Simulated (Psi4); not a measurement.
# SF2 (sulfur difluoride): HSE06/def2-TZVP

Aim: the vertical singlet–triplet gap of SF2 (sulfur difluoride) at HSE06/def2-TZVP, from 2 runs. 

Program for the calculation: Psi4 1.11.

**What was measured.**

NIST CCCBDB quotes, for the gas: dipole moment 1.05 D.

The runs below are set against these values where they give the same quantity.

### Step 1. The structure to begin with

The species is SF2 (3 atoms), meant as a singlet with charge 0. SMILES: `FSF`. The coordinates come from a PBE0-D4/def2-TZVP relaxation.

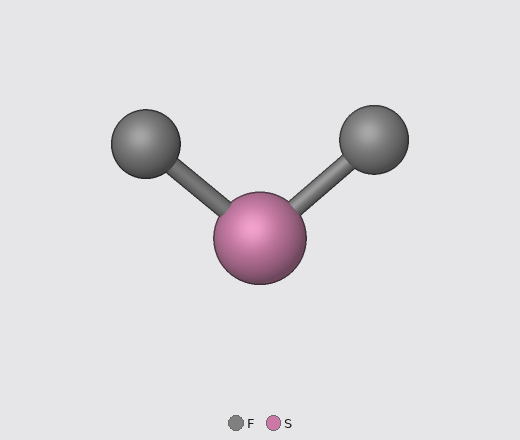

The structure, seen from a chosen angle (fluorine grey, sulfur pink).

### Step 2. A single-point energy at HSE06/def2-TZVP

Input file input.json:

```json
{
 "schema_name": "qcschema_input",
 "schema_version": 1,
 "molecule": {
  "schema_name": "qcschema_molecule",
  "schema_version": 2,
  "symbols": ["F", "S", "F"],
  "geometry": [0.83174406, 2.10978473, 0.69050593, -1.13759623, 0.23910705, -0.59573616, 0.30583328, -2.34887288, -0.09476977],
  "molecular_charge": 0,
  "molecular_multiplicity": 1,
  "fix_symmetry": "c1",
  "fix_com": true,
  "fix_orientation": true
 },
 "driver": "energy",
 "model": {
  "method": "hse06",
  "basis": "def2-TZVP"
 },
 "keywords": {
  "puream": true,
  "e_convergence": 1e-09,
  "d_convergence": 1e-08,
  "scf_type": "pk",
  "dft_radial_points": 99,
  "dft_spherical_points": 590,
  "scf_properties": ["LOWDIN_CHARGES", "QUADRUPOLE", "DIPOLE"]
 }
}
```

Launch:

```
$ psi4 --qcschema input.json -n 1 --memory 1600MB
```

stdout:

```text
[...]
  Running in c1 symmetry.
[...]
  Nuclear repulsion =  113.601141045020313
[...]
  Multiplicity = 1
[...]
  Nalpha       = 17
  Nbeta        = 17
[...]
    Number of basis functions: 99
[...]
   @RKS iter   1:  -597.59238298136370   -1.39182e-01   4.48481e-03 DIIS/ADIIS
[...]
   @RKS iter  10:  -597.63695918213261   -1.19371e-11   6.91080e-09 DIIS
[...]
    Orbital Energies [Eh]
    ---------------------
    Doubly Occupied:
       1A    -89.149855     2A    -24.805878     3A    -24.805872
       4A     -8.108445     5A     -6.047815     6A     -6.043499
       7A     -6.029526     8A     -1.289353     9A     -1.248296
      10A     -0.747154    11A     -0.576426    12A     -0.532570
      13A     -0.517011    14A     -0.470123    15A     -0.454606
      16A     -0.434016    17A     -0.249042
[...]
  @RKS Final Energy:  -597.63695918213261
   => Energetics <=
    Nuclear Repulsion Energy =            113.6011410450203130
    One-Electron Energy =               -1054.0230059895604882
    Two-Electron Energy =                 378.3585051708490141
    DFT Exchange-Correlation Energy =     -35.5735994084414529
    Empirical Dispersion Energy =           0.0000000000000000
    VV10 Nonlocal Energy =                  0.0000000000000000
    Total Energy =                       -597.6369591821326139
[...]
 Multipole Moments:
 ------------------------------------------------------------------------------------
     Multipole            Electronic (a.u.)      Nuclear  (a.u.)        Total (a.u.)
 ------------------------------------------------------------------------------------
 L = 1.  Multiply by 2.5417464519 to convert [e a0] to [Debye]
 Dipole X            :          7.5943251           -7.9633436           -0.3690186
 Dipole Y            :         -1.5963666            1.6739194            0.0775528
 Dipole Z            :          3.9769036           -4.1701531           -0.1932495
 Magnitude           :                                                    0.4237151
 L = 2.  Multiply by 1.3450342976 to convert [e a0^2] to [Debye ang]
 Quadrupole XX       :        -43.6708077           27.7739925          -15.8968152
 Quadrupole XY       :         -5.2039578            4.9758203           -0.2281374
[...]
```

The result, in JSON:

```text
{
 "driver": "energy",
 "model": {
  "method": "hse06",
  "basis": "def2-TZVP"
 },
 "success": true,
 "return_result": -597.6369591821326,
 "properties": {
  "calcinfo_nbasis": 99,
  "calcinfo_nmo": 99,
  "calcinfo_nalpha": 17,
  "calcinfo_nbeta": 17,
  "calcinfo_natom": 3,
  "nuclear_repulsion_energy": 113.60114104502031,
  "return_energy": -597.6369591821326,
  "scf_one_electron_energy": -1054.0230059895605,
  "scf_two_electron_energy": 378.358505170849,
  "scf_xc_energy": -35.57359940844145,
  "scf_dipole_moment": [-0.36901855953969953, 0.07755280094241934, -0.19324954814878303],
  "scf_total_energy": -597.6369591821326,
  "scf_iterations": 10
 }
}
```

It took 14 s on 1 thread of Intel Xeon Platinum 8488C (Sapphire Rapids), shared host; peak memory 0.87 GiB.

### Step 3. The triplet: energy and forces at UHSE06/def2-TZVP

Input file f2s.xyz:

```xyz
3
F2S
F      0.440140     1.116450     0.365400
S     -0.601990     0.126530    -0.315250
F      0.161840    -1.242970    -0.050150
```

Input file job.py:

```python
import psi4

psi4.set_memory(1600000000)
psi4.set_num_threads(1)
psi4.core.set_output_file('run.log', False)

with open('f2s.xyz') as f:
    atoms = ''.join(f.readlines()[2:])
molecule = psi4.geometry('0 3\n' + atoms + 'symmetry c1')

psi4.set_options({
    'reference': 'uks',
    'puream': True,
    'e_convergence': 1e-09,
    'd_convergence': 1e-08,
    'scf_type': 'pk',
    'dft_radial_points': 99,
    'dft_spherical_points': 590,
    'maxiter': 100,
})

result, w = psi4.gradient('hse06/def2-TZVP', molecule=molecule, return_wfn=True)
psi4.oeprop(w, 'DIPOLE', 'MULLIKEN_CHARGES', 'QUADRUPOLE')
print('gradient / Eh bohr^-1')
print(result.np.round(6))
print(f'energy = {w.energy():.10f} Eh')
```

Launch:

```
$ python job.py
```

run.log, cut to the lines that bear on the results:

```text
[...]
  Running in c1 symmetry.
[...]
  Nuclear repulsion =  113.601141047721853
[...]
  Multiplicity = 3
[...]
  Nalpha       = 18
  Nbeta        = 16
[...]
    Number of basis functions: 99
[...]
   @UKS iter   1:  -597.49182237207458   -3.86215e-02   4.66376e-03 DIIS/ADIIS
[...]
   @UKS iter  12:  -597.54394047743619   -6.59384e-12   4.66257e-09 DIIS
[...]
   @S^2 Observed:                2.006116166E+00
[...]
  @UKS Final Energy:  -597.54394047743619
   => Energetics <=
    Nuclear Repulsion Energy =            113.6011410477218533
    One-Electron Energy =               -1053.6904099443127052
    Two-Electron Energy =                 378.1268644552247906
    DFT Exchange-Correlation Energy =     -35.5815360360700979
    Empirical Dispersion Energy =           0.0000000000000000
    VV10 Nonlocal Energy =                  0.0000000000000000
    Total Energy =                       -597.5439404774361947
[...]
  -Total Gradient:
     Atom            X                  Y                   Z
    ------   -----------------  -----------------  -----------------
       1       -0.054230613637     0.011354381055    -0.000000000000
       2        0.109011080648    -0.020397281408     0.000000000000
       3       -0.054666702380     0.009021621022    -0.000000000000
[...]
 Multipole Moments:
 ------------------------------------------------------------------------------------
     Multipole            Electronic (a.u.)      Nuclear  (a.u.)        Total (a.u.)
 ------------------------------------------------------------------------------------
 L = 1.  Multiply by 2.5417464519 to convert [e a0] to [Debye]
 Dipole X            :          0.6536089           -0.8932284           -0.2396196
 Dipole Y            :         -0.1223114            0.1671378            0.0448264
 Dipole Z            :          0.0000000            0.0000000            0.0000000
 Magnitude           :                                                    0.2437764
 L = 2.  Multiply by 1.3450342976 to convert [e a0^2] to [Debye ang]
 Quadrupole XX       :        -51.3547818           34.6035604          -16.7512214
 Quadrupole XY       :        -11.3103785           11.0166701           -0.2937084
[...]
  Mulliken Charges: (a.u.)
   Center  Symbol    Alpha    Beta     Spin     Total
[...]
```

Standard output:

```text
gradient / Eh bohr^-1
[[-0.054231  0.011354 -0.      ]
 [ 0.109011 -0.020397  0.      ]
 [-0.054667  0.009022 -0.      ]]
energy = -597.5439404774 Eh
```

Wall time 29 s (1 thread of Intel Xeon Platinum 8488C (Sapphire Rapids), shared host); peak memory 0.87 GiB.

### Step 4. Summary of results

At HSE06/def2-TZVP:

| quantity | value |
| --- | --- |
| singlet: total energy | -597.63696 Eh |
| singlet: dipole moment | 1.08 D |
| singlet: HOMO energy | -6.78 eV |
| singlet: LUMO energy | -2.06 eV |
| singlet: HOMO–LUMO gap | 4.72 eV |
| triplet: total energy | -597.54394 Eh |
| triplet: dipole moment | 0.62 D |
| triplet: HOMO energy (highest over α and β) | -4.27 eV |
| triplet: ⟨S²⟩ | 2.006 |
| triplet: largest force on an atom | 5.703 eV/Å |
| vertical energy of the triplet above the singlet | 2.531 eV |

**Reading.** At this shape the triplet lies 2.53 eV (244 kJ/mol) above the singlet. At HSE06/def2-TZVP: The measured dipole moment is 1.05 D (NIST CCCBDB); the computed value is 0.03 D (2.6 %) too high.
